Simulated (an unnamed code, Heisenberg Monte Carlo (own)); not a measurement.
# Two sublattices by hand: the ordering temperature of Fe3Si

Given the couplings of Fe3Si, at what temperature do the two kinds of site order in mean field, and which carries the larger order?

Main program and level: unnamed code; PBEsol; plane-wave spin-polarised DFT, collinear, default PAW files, exchange couplings from one run's states.

In doubt: couplings from runs with rigid moments are approximate, which bears on exchange couplings and what follows from them.

## (1) The structure

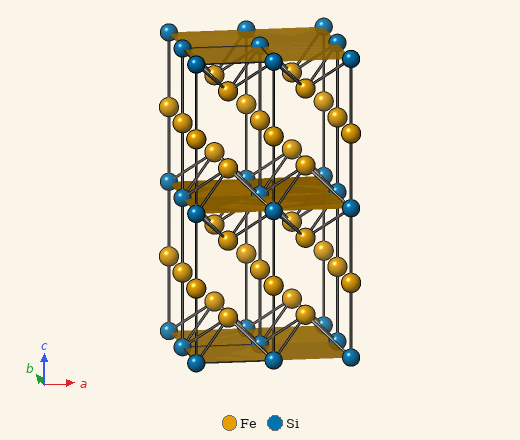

The starting structure, seen slightly off an axis (iron orange, silicon blue). 2×2×1 cells are drawn. Some periodic images of atoms are drawn too.

## (2) The couplings

Contents of input.yaml:

```yaml
crystal:
  lattice:
    - [2.835638, 0.0, 0.0]
    - [0.0, 2.835638, 0.0]
    - [0.0, 0.0, 11.014082]
  atoms:
    - { symbol: Fe, position: [0.5, 0.5, 0.3788825], spin: 1.2 }
    - { symbol: Fe, position: [0.5, 0.5, 0.8788825], spin: -1.2 }
    - { symbol: Fe, position: [0.0, 0.0, 0.25], spin: 2.6 }
    - { symbol: Fe, position: [0.0, 0.0, 0.75], spin: -2.6 }
    - { symbol: Fe, position: [0.5, 0.5, 0.1211175], spin: 1.2 }
    - { symbol: Fe, position: [0.5, 0.5, 0.6211175], spin: -1.2 }
    - { symbol: Si, position: [0.0, 0.0, 0.0] }
    - { symbol: Si, position: [0.0, 0.0, 0.5] }
magnetization:
  spin_polarized: true
kpoints:
  mp_grid: { grid: [12, 12, 3] }
  band_path:
    path:
      - [0.0, 0.0, 0.0]
      - [0.0, 0.5, 0.0]
      - [0.5, 0.5, 0.0]
      - [0.0, 0.0, 0.0]
      - [0.0, 0.0, 0.5]
      - [0.0, 0.5, 0.5]
      - [0.5, 0.5, 0.5]
    npoints: 11
hamiltonian:
  xc: pbesol
scf:
  occupations: { method: fermi_dirac, width: 0.15 }
  lower_state_search: "off"
output:
  write_bands: true
  eigenstates:
    nscf_kmesh: { grid: [12, 12, 3] }
    top_band: c78
    exchange_couplings: { magnetic: [{ species: Fe }] }
checkpoint:
  read: ground.run
```

Run with:

```bash
> dft run input.yaml --threads 2 --pin off --max-ram 5120MiB --backend cpu --events-out ev --progress --plain --runs-dir out
```

Numbers of over 12 decimals in the logs are rounded to 6 here.

The log of the run:

```text
[...]
k-point 0 ↑: bands = [... 48 lower, 17.4315, 17.4541, 17.4541, 17.6786, 18.1505, 18.2059, 18.6534, 18.6534, ... 14 higher]
  k-point 1 ↑: bands = [... 48 lower, 17.4426, 17.6368, 17.6368, 17.6683, 18.1529, 18.2027, 18.5909, 18.5909, ... 14 higher]
  k-point 2 ↑: bands = [... 48 lower, 17.3405, 17.3783, 17.5768, 17.6792, 17.9787, 18.3363, 18.5082, 18.8716, ... 14 higher]
  k-point 55 ↓: bands = [... 48 lower, 17.7760, 17.7760, 18.2908, 18.5364, 18.7706, 18.7706, 19.1516, 19.1585, ... 14 higher]
[key lines of the parts left out:]
SCF converged after 3 iterations
Magnetization: 0.0000 μB (52.0000 up, 52.0000 down)
Free energy (F): -27938.646267 eV
Fermi energy:    17.905824 eV
```

The job ended after 33 min (2 threads of Arm Neoverse V1, shared host; peak memory 1.8 GiB; 67 min of CPU time).

This run about the antiferromagnetic state, at constrained moments, gave the couplings below, with E = −Σ J_ij e_i·e_j over ordered pairs of unit vectors. The magnetic atoms fall into two kinds: Fe(A) (Fe1, Fe2, Fe5 and Fe6) and Fe(B) (Fe3 and Fe4). For one atom of each kind the table lists the shells whose term z × |J| reaches 10 % of the larger total from either end (a cut chosen so that the result stays within 4 % of the full sum); s is +1 for parallel and −1 for opposed moments in this state.

| from | to | distance (Å) | z | s | J (meV) | z s J (meV) |
| --- | --- | --- | --- | --- | --- | --- |
| Fe(A) | Fe(B) | 2.46 | 4 | +1 | 22 | 88 |
| Fe(B) | Fe(A) | 2.46 | 8 | +1 | 22 | 176 |
| Fe(B) | Fe(B) | 2.84 | 4 | +1 | -6.82 | -27.3 |

## (3) The molecular fields

Let m_A and m_B be the thermal means along each atom's own direction. Each pair counts twice, so an atom of kind a feels h_a = 2 Σ_b M_ab m_b, with M_ab the sum of z s J from a to the atoms of kind b. For classical unit spins m_a ≈ h_a/(3 k_BT) near the transition, so order sets in where k_BT = (2/3) λ, with λ the largest eigenvalue of M.

| M (meV) | to Fe(A) | to Fe(B) |
| --- | --- | --- |
| from Fe(A) | 0 | 88 |
| from Fe(B) | 176 | -27.28 |

λ = (M_AA + M_BB)/2 + √[((M_AA − M_BB)/2)² + M_AB M_BA] = -13.64 + √[(13.64)² + 15488] = 112 meV, so T = 2 × 111.6 / (3 × 0.08617) = 863 K. The program, with all shells, gives 889 K.

## (4) Results

* largest eigenvalue of M: 112 meV
* mean-field temperature by hand: 863 K
* mean-field temperature of the program: 889 K

In words: The 2 × 2 matrix gives a mean-field temperature of 863 K, 2.9 % from the program's value. The eigenvector has m_B/m_A = 1.3: just below the transition Fe(B) carries the larger order. With fluctuations the other estimates are 551 K by Tyablikov, 543 K by Monte Carlo (own code), smoothed heat-capacity peak and 603 K by its susceptibility peak.

To bear in mind: On simple test lattices, Monte Carlo cells of this size put the heat-capacity peak about 5 % under the transition. In sibling runs with other settings (the kind of rotation; 1 of 1 at rigid moments) this order has 893 K in mean field. This exercise is set only for crystals whose listed pairs give the program's mean-field value within 4 %, so that agreement is no test of the method. Temperatures are for classical spins of fixed length. Moments collapsed or turned in other starts, so a Heisenberg model is a rough guide here. The cell is a computed entry of a database, at its computed volume; whether it is the phase that this substance takes at low temperature was not checked, so the results belong to this structure alone. The program's own search for lower states was off in the run that this rests on.

[Logs and program files are shortened in this print: banners, set-up blocks, solver, clock and traceback lines can be left out without a mark of their own.]

[Logs are printed without paths, hosts, clocks, repeated set-up lines and the standing remarks that a program may print on its own settings, such as how far it seeks lower states.]

[Hosts, paths, dates, database ids (printed as entryN), source tags and the programs' standing remarks are cut or masked in the printed files.]

[Where a cell is said to come from a database of computed structures, the database is the Materials Project.]
